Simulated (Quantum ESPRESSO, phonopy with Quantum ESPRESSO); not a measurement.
# MgS (Niningerite): two roads to the force constants, part 3 of 4

Wanted: force constants of MgS (Niningerite) by two methods.

Quantum ESPRESSO 7.5; DFT LDA, scalar-relativistic, plane waves, PseudoDojo norm-conserving pseudopotentials.

So far. Step 7 (Interpolated phonon bands): All branches are real along the path. Step 8 (Density of states): At 300 K the heat capacity has reached 90 % of the Dulong-Petit value. The relaxed cell has a = 5.132 Å (conventional setting).

### 9. Zone-centre analysis

A rigid shift of the crystal must cost nothing, but grids and finite bases break this; the acoustic sum rule is imposed before the matrix is diagonalised again. With Born charges the intensities follow, and the static dielectric tensor.

File dynmat.in:

```
 &input
    fildyn='x.dyn1',
    asr='simple',
    fileig='dynmat.eig',
    lperm=.true.,
 /
```

Run with:

```sh
$ dynmat.x -in dynmat.in > dynmat.out
```

Numbers of over 12 decimals in the logs are rounded to 6 here.

The log of the run:

```text
[banner, memory and clock lines left out]
Program DYNMAT v.7.5

     Reading Dynamical Matrix from file x.dyn1
     ...Force constants read
     ...epsilon and Z* read
     A direction for q was not specified:TO-LO splitting will be absent

     Polarizability (A^3 units)
     multiply by 0.381906 for Clausius-Mossotti correction
        13.059143   -0.000000    0.000000
        -0.000000   13.059143    0.000000
         0.000000    0.000000   13.059143

     IR activities are in (D/A)^2/amu units

# mode   [cm-1]    [THz]      IR
    1      0.00    0.0000    0.0000
    2      0.00    0.0000    0.0000
    3      0.00    0.0000    0.0000
    4    250.96    7.5236    9.1517
    5    250.96    7.5236    9.1517
    6    250.96    7.5236    9.1517

Electronic dielectric permittivity tensor (relative, adimensional)
         5.855341   -0.000000    0.000000
        -0.000000    5.855341    0.000000
         0.000000    0.000000    5.855341

 ... with zone-center polar mode contributions
        15.024837    0.000000    0.000000
         0.000000   15.024837    0.000000
         0.000000    0.000000   15.024837
```

It took 0.58 s on 1 thread of Intel Xeon Platinum 8375C at 2.90GHz (Ice Lake), shared host.

This step gave:

| Property | Result |
| --- | --- |
| mean static dielectric constant | 15.02 |

Unit eigenvectors of the mass-weighted matrix after the sum rule; no LO-TO term. The modes at Γ (shares of kinetic energy by element, %):

```tsv
mode	frequency (cm⁻¹)	symmetry	Mg %	S %
1	0.0	acoustic	43	57
2	0.0	acoustic	43	57
3	0.0	acoustic	43	57
4	251.0	T1u	57	43
5	251.0	T1u	57	43
6	251.0	T1u	57	43
```

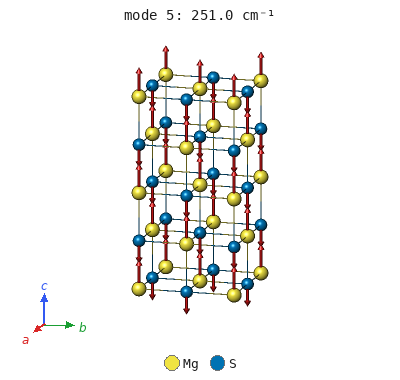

Displacement patterns of mode 5 at Γ; arrows are exaggerated. 1×1×2 conventional cells are drawn. Some periodic images of atoms are drawn too.

Degenerate modes summed, no LO-TO term. Lines of the infrared spectrum (strongest = 100):

```tsv
position (cm⁻¹)	lines merged	label	IR intensity, relative
251	3	T1u	100
```

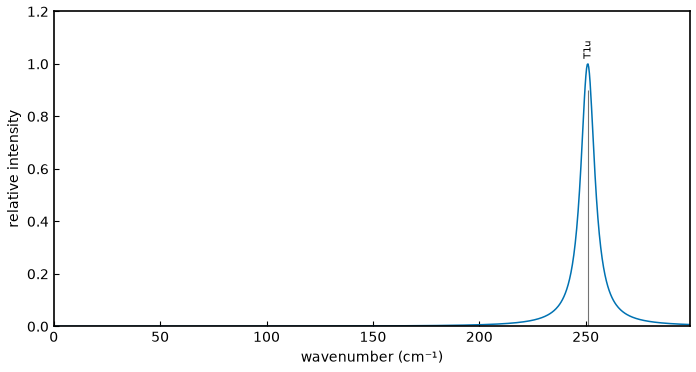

The infrared spectrum, broadened with Lorentzians of width 8 cm⁻¹; bars mark the lines.

Static dielectric tensor (ions relaxed, fixed cell):

```
15.02  0.00  0.00
 0.00 15.02  0.00
 0.00  0.00 15.02
```

The rule moves no optical mode by more than 0.1 cm⁻¹.

### 10. Sum rules set otherwise: a sum rule for molecules or wires on a crystal

This rule also removes rotations, which suits molecules and not a crystal; it is tried to see the harm.

File dynmat.in:

```
 &input
    fildyn='x.dyn1',
    asr='zero-dim',
    fileig='dynmat.eig',
    lperm=.true.,
 /
```

Run with:

```sh
$ dynmat.x -in dynmat.in > dynmat.out
```

The log of the run:

```text
[banner, memory and clock lines left out]
Program DYNMAT v.7.5

     Reading Dynamical Matrix from file x.dyn1
     ...Force constants read
     ...epsilon and Z* read
     Acoustic Sum Rule: || Z*(ASR) - Z*(orig)|| =    4.684603E+00
     Acoustic Sum Rule: ||dyn(ASR) - dyn(orig)||=    1.864113E-01
     A direction for q was not specified:TO-LO splitting will be absent

     Polarizability (A^3 units)
     multiply by 0.381906 for Clausius-Mossotti correction
        13.059143   -0.000000    0.000000
        -0.000000   13.059143    0.000000
         0.000000    0.000000   13.059143

     IR activities are in (D/A)^2/amu units

# mode   [cm-1]    [THz]      IR
    1     -0.00   -0.0000    0.0000
    2     -0.00   -0.0000    0.0000
    3     -0.00   -0.0000    0.0000
    4      0.00    0.0000    0.0000
    5      0.00    0.0000    0.0000
    6    250.97    7.5240    9.1517

Electronic dielectric permittivity tensor (relative, adimensional)
         5.855341   -0.000000    0.000000
        -0.000000    5.855341    0.000000
         0.000000    0.000000    5.855341

 ... with zone-center polar mode contributions
         8.911483   -3.056142   -3.056142
        -3.056142    8.911483    3.056142
        -3.056142    3.056142    8.911483
```

Wall time 0.58 s (1 thread).

The run ended normally, but on settings that are not sound.

The fault: a sum rule for molecules or wires on a crystal; 2 optical modes are projected out to zero frequency, as if they were rotations, and the static dielectric tensor is spoilt.

For a crystal the rule has to be 'simple' or 'crystal'.

Zone-centre frequencies as printed; negative means imaginary. Modes:

```tsv
mode	frequency (cm⁻¹)
1	0
2	0
3	0
4	0
5	0
6	251
```

### 11. Sum rules set otherwise (asr crystal)

The rule can be imposed in more than one way; the choices should agree where the raw error is small.

File dynmat.in:

```
 &input
    fildyn='x.dyn1',
    asr='crystal',
    fileig='dynmat.eig',
    lperm=.true.,
 /
```

Run with:

```sh
$ dynmat.x -in dynmat.in > dynmat.out
```

The log of the run:

```text
[banners, grids, parts of the stress and lines that vanish by symmetry left out]
[banner, memory and clock lines left out]
Program DYNMAT v.7.5

     Reading Dynamical Matrix from file x.dyn1
     ...Force constants read
     ...epsilon and Z* read
     Acoustic Sum Rule: || Z*(ASR) - Z*(orig)|| =    1.010365E-01
     Acoustic Sum Rule: ||dyn(ASR) - dyn(orig)||=    6.571937E-05
     A direction for q was not specified:TO-LO splitting will be absent

     Polarizability (A^3 units)
     multiply by 0.381906 for Clausius-Mossotti correction
        13.059143   -0.000000    0.000000
        -0.000000   13.059143    0.000000
[...]
IR activities are in (D/A)^2/amu units

# mode   [cm-1]    [THz]      IR
    1     -0.00   -0.0000    0.0000
    2     -0.00   -0.0000    0.0000
    3      0.00    0.0000    0.0000
    4    250.97    7.5240    9.1517
    5    250.97    7.5240    9.1517
    6    250.97    7.5240    9.1517

Electronic dielectric permittivity tensor (relative, adimensional)
[...]
... with zone-center polar mode contributions
[...]
-0.000000   15.023768   -0.000000
         0.000000   -0.000000   15.023768
```

The job ended after 0.58 s (1 thread).

Zone-centre frequencies as printed; negative means imaginary. Modes:

```tsv
mode	frequency (cm⁻¹)
1	0
2	0
3	0
4	251
5	251
6	251
```

Against the first rule no mode moves by more than 0.1 cm⁻¹.

### 12. The LO-TO splitting (1 0 0)

A longitudinal polar mode sets up a macroscopic field that stiffens it; the term hangs on the direction from which q goes to zero.

File dynmat.in:

```
 &input
    fildyn='x.dyn1',
    asr='simple',
    fileig='dynmat.eig',
    q(1)=1.0,
    q(2)=0.0,
    q(3)=0.0,
 /
```

Run with:

```sh
$ dynmat.x -in dynmat.in > dynmat.out
```

The log of the run:

```text
[banner, memory and clock lines left out]
Program DYNMAT v.7.5

     Reading Dynamical Matrix from file x.dyn1
     ...Force constants read
     ...epsilon and Z* read

     Polarizability (A^3 units)
     multiply by 0.381906 for Clausius-Mossotti correction
        13.059143   -0.000000    0.000000
        -0.000000   13.059143    0.000000
         0.000000    0.000000   13.059143

     IR activities are in (D/A)^2/amu units

# mode   [cm-1]    [THz]      IR
    1     -0.00   -0.0000    0.0000
    2      0.00    0.0000    0.0000
    3      0.00    0.0000    0.0000
    4    250.96    7.5236    9.1517
    5    250.96    7.5236    9.1517
    6    402.01   12.0518    9.1517
```

The job ended after 0.58 s (1 thread).

Numbers from this step:

| Item | Value |
| --- | --- |
| highest mode moved by the LO-TO term | 402.0 cm⁻¹ |

Zone-centre frequencies as printed; negative means imaginary. Modes:

```tsv
mode	frequency (cm⁻¹)
1	0
2	0
3	0
4	251
5	251
6	402
```

The field moves one mode, from 251 to 402 cm⁻¹; the others stay.

### 13. The dispersion under another sum rule (asr all)

The sum rule corrects the force constants themselves, so it can shift branches at any wavevector, low ones most.

File matdyn.in:

```
 &input
    asr='all',
    flfrc='x.fc',
    flfrq='x.freq',
    flvec='x.modes',
    q_in_band_form=.true.,
    q_in_cryst_coord=.true.,
 /
8
  0.0000000   0.0000000   0.0000000   8  ! GAMMA
 -0.0000000   0.5000000   0.5000000   8  ! X
 -0.0000000   0.6250000   0.3750000   1  ! U
 -0.3750000   0.3750000   0.0000000   8  ! K
  0.0000000   0.0000000   0.0000000   8  ! GAMMA
 -0.0000000   0.5000000   0.0000000   8  ! L
 -0.2500000   0.5000000   0.2500000   8  ! W
 -0.0000000   0.5000000   0.5000000   1  ! X
```

Run with:

```sh
$ matdyn.x -in matdyn.in > matdyn.out
```

The log of the run:

```text
[banner, memory and clock lines left out]
Program MATDYN v.7.5

 mass for atomic type   1 not given; uses mass from file x.fc
 mass for atomic type   2 not given; uses mass from file x.fc

     WARNING: To use asr = 'all' for infrared-active solids, i.e., solids with nonzero
     Born effective charge, one must set read_lr = .true. in the matdyn.x input. Also,
     the flfrc file must have been constructed with write_lr = .true. in the q2r.x input.
     If the system is infrared inactive and you have nonzero Born effective charge due to
     numerical noise, you can ignore this warning.

 Norm of the difference between old and new effective charges:    1.5373e-16

 Huang before:    1   1   1   2,   residual stress:  -0.000000
 Huang before:    1   1   1   3,   residual stress:  -0.000000
 Huang before:    1   1   2   2,   residual stress:   0.000000
 Huang before:    1   1   2   3,   residual stress:   0.000000
 Huang before:    1   1   3   3,   residual stress:   0.000000
 Huang before:    1   2   1   3,   residual stress:  -0.000000
 Huang before:    1   2   2   2,   residual stress:   0.000000
 Huang before:    1   2   2   3,   residual stress:  -0.000000
 Huang before:    1   2   3   3,   residual stress:   0.000000
 Huang before:    1   3   2   2,   residual stress:   0.000000
 Huang before:    1   3   2   3,   residual stress:  -0.000000
 Huang before:    1   3   3   3,   residual stress:  -0.000000
 Huang before:    2   2   2   3,   residual stress:   0.000000
 Huang before:    2   2   3   3,   residual stress:   0.000000
 Huang before:    2   3   3   3,   residual stress:  -0.000000

 Norm of the difference between old and new force-constants:   2.32353e-05

   You are using asr="all", please consider citing C. Lin, S. Ponc\'e and N. Marzari, npj Comput Mater 8, 236 (2022).
```

The job ended after 0.6 s (1 thread).

At the labelled points the branches move by no more than 0.2 cm⁻¹. The log warns that this rule wants the long-range part of the force constants stored apart (write_lr, read_lr) in a polar crystal, which was not done.

### 14. Forces on displaced supercells

Forces on all atoms of a supercell with one atom moved give a row of the force constants; symmetry keeps the number of cells small.

phonopy's generate_displacements, with the cell and distance of the script printed below, gave the displaced supercells; each was written as a pw.x input.

File disp-001.in:

```
 &control
    calculation='scf',
    prefix='x',
    outdir='./tmp',
    pseudo_dir='./pseudo',
    tprnfor=.true.,
 /
 &system
    ibrav=0,
    nat=16,
    ntyp=2,
    ecutwfc=84.0,
    occupations='fixed',
    nbnd=66,
 /
 &electrons
    conv_thr=1.0d-10,
    mixing_beta=0.7,
    electron_maxstep=100,
 /
ATOMIC_SPECIES
 Mg     24.3050  Mg.upf
 S      32.0600  S.upf
CELL_PARAMETERS angstrom
    -5.132412900    0.000000000    5.132412900
     0.000000000    5.132412900    5.132412900
    -5.132412900    5.132412900    0.000000000
ATOMIC_POSITIONS crystal
 Mg     0.002755456   0.000000000   0.000000000
 Mg     0.500000000   0.000000000   0.000000000
 Mg     0.000000000   0.500000000   0.000000000
 Mg     0.500000000   0.500000000   0.000000000
 Mg     0.000000000   0.000000000   0.500000000
 Mg     0.500000000   0.000000000   0.500000000
 Mg     0.000000000   0.500000000   0.500000000
 Mg     0.500000000   0.500000000   0.500000000
 S      0.250000000   0.250000000   0.250000000
 S      0.750000000   0.250000000   0.250000000
 S      0.250000000   0.750000000   0.250000000
 S      0.750000000   0.750000000   0.250000000
 S      0.250000000   0.250000000   0.750000000
 S      0.750000000   0.250000000   0.750000000
 S      0.250000000   0.750000000   0.750000000
 S      0.750000000   0.750000000   0.750000000
K_POINTS automatic
 3 3 3 0 0 0
```

Run with:

```sh
$ OMP_NUM_THREADS=1 pw.x -in disp-001.in > disp-001.out
```

The log of the run:

```text
[banners, grids, parts of the stress and lines that vanish by symmetry left out]
[banner, memory and clock lines left out]
Program PWSCF v.7.5

[...]
kinetic-energy cutoff     =      84.0000  Ry
     charge density cutoff     =     336.0000  Ry
     scf convergence threshold =      1.0E-10
[...]
Exchange-correlation= SLA  PW   NOGX NOGC
                           (   1   4   0   0   0   0   0)
[...]
4 Sym. Ops. (no inversion) found
[...]
number of k points=     8
[...]
End of self-consistent calculation
[...]
highest occupied, lowest unoccupied level (ev):     6.6570    9.3008
!    total energy              =   -1127.18886304 Ry
[...]
convergence has been achieved in  11 iterations
[...]
atom    1 type  1   force =     0.00288909   -0.00000000   -0.00288909
     atom    2 type  1   force =    -0.00085147    0.00000000    0.00085147
     atom    3 type  1   force =     0.00003097    0.00074672    0.00010463
     atom    4 type  1   force =    -0.00010463   -0.00074672   -0.00003097
     atom    5 type  1   force =    -0.00010463    0.00074672   -0.00003097
     atom    6 type  1   force =     0.00003097   -0.00074672    0.00010463
     atom    7 type  1   force =     0.00064209   -0.00000000   -0.00064209
     atom    8 type  1   force =    -0.00076956   -0.00000000    0.00076956
     atom    9 type  2   force =     0.00000367    0.00000031   -0.00000367
     atom   10 type  2   force =    -0.00001564   -0.00000760    0.00001564
     atom   11 type  2   force =    -0.00089635    0.00000000    0.00001225
     atom   12 type  2   force =    -0.00001853    0.00000000    0.00081177
     atom   13 type  2   force =    -0.00001225    0.00000000    0.00089635
     atom   14 type  2   force =    -0.00081177    0.00000000    0.00001853
     atom   15 type  2   force =    -0.00001564    0.00000760    0.00001564
     atom   16 type  2   force =     0.00000367   -0.00000031   -0.00000367
     Total force =     0.005036     Total SCF correction =     0.000008

     XML data file, charge density, pseudopotentials, collected wavefunctions
```

It took 4.3 min on 1 thread.

This step gave:

```yaml
gap_on_the_k_mesh: 2.644 eV
```

### 15. Displaced cells

disp-002.in, as its differences from disp-001.in of step 14:

```diff
@@ -28,3 +28,3 @@
 ATOMIC_POSITIONS crystal
- Mg     0.002755456   0.000000000   0.000000000
+ Mg     0.000000000   0.000000000   0.000000000
  Mg     0.500000000   0.000000000   0.000000000
@@ -36,3 +36,3 @@
  Mg     0.500000000   0.500000000   0.500000000
- S      0.250000000   0.250000000   0.250000000
+ S      0.252755456   0.250000000   0.250000000
  S      0.750000000   0.250000000   0.250000000
```

Run with:

```sh
$ OMP_NUM_THREADS=1 pw.x -in disp-002.in > disp-002.out
```

The log of the run:

```text
[banners, grids, parts of the stress and lines that vanish by symmetry left out]
[banner, memory and clock lines left out]
Program PWSCF v.7.5

[...]
kinetic-energy cutoff     =      84.0000  Ry
     charge density cutoff     =     336.0000  Ry
     scf convergence threshold =      1.0E-10
[...]
Exchange-correlation= SLA  PW   NOGX NOGC
                           (   1   4   0   0   0   0   0)
[...]
4 Sym. Ops. (no inversion) found ( 2 have fractional translation)
[...]
number of k points=     8
[...]
End of self-consistent calculation
[...]
highest occupied, lowest unoccupied level (ev):     6.6564    9.3009
!    total energy              =   -1127.18884999 Ry
[...]
convergence has been achieved in  12 iterations
[...]
atom    1 type  1   force =     0.00000367    0.00000341   -0.00000367
     atom    2 type  1   force =    -0.00001540    0.00000537    0.00001540
     atom    3 type  1   force =    -0.00080884    0.00000000    0.00001631
     atom    4 type  1   force =    -0.00001352   -0.00000000    0.00089979
     atom    5 type  1   force =    -0.00001631   -0.00000000    0.00080884
     atom    6 type  1   force =    -0.00089979   -0.00000000    0.00001352
     atom    7 type  1   force =    -0.00001540   -0.00000537    0.00001540
     atom    8 type  1   force =     0.00000367   -0.00000341   -0.00000367
     atom    9 type  2   force =     0.00338684   -0.00000000   -0.00338684
     atom   10 type  2   force =    -0.00102572   -0.00000000    0.00102572
     atom   11 type  2   force =     0.00004366    0.00060062    0.00042481
     atom   12 type  2   force =    -0.00042481   -0.00060062   -0.00004366
     atom   13 type  2   force =    -0.00042481    0.00060062   -0.00004366
     atom   14 type  2   force =     0.00004366   -0.00060062    0.00042481
     atom   15 type  2   force =     0.00017580    0.00000000   -0.00017580
     atom   16 type  2   force =    -0.00001269   -0.00000000    0.00001269
     Total force =     0.005496     Total SCF correction =     0.000016

     XML data file, charge density, pseudopotentials, collected wavefunctions
```

Run time: 4.9 min. Hardware: 1 thread.

Read from the output:

| Quantity | Value |
| --- | --- |
| gap on the k-mesh | 2.645 eV |

[end of part 3 of 4]

[Host names and launcher messages were left out of these logs when they were recorded.]

[Logs are printed without paths, hosts, clocks, repeated set-up lines and the standing remarks that a program may print on its own settings, such as how far it seeks lower states.]

[Hosts, paths, dates, database ids (printed as entryN), source tags and the programs' standing remarks are cut or masked in the printed files.]
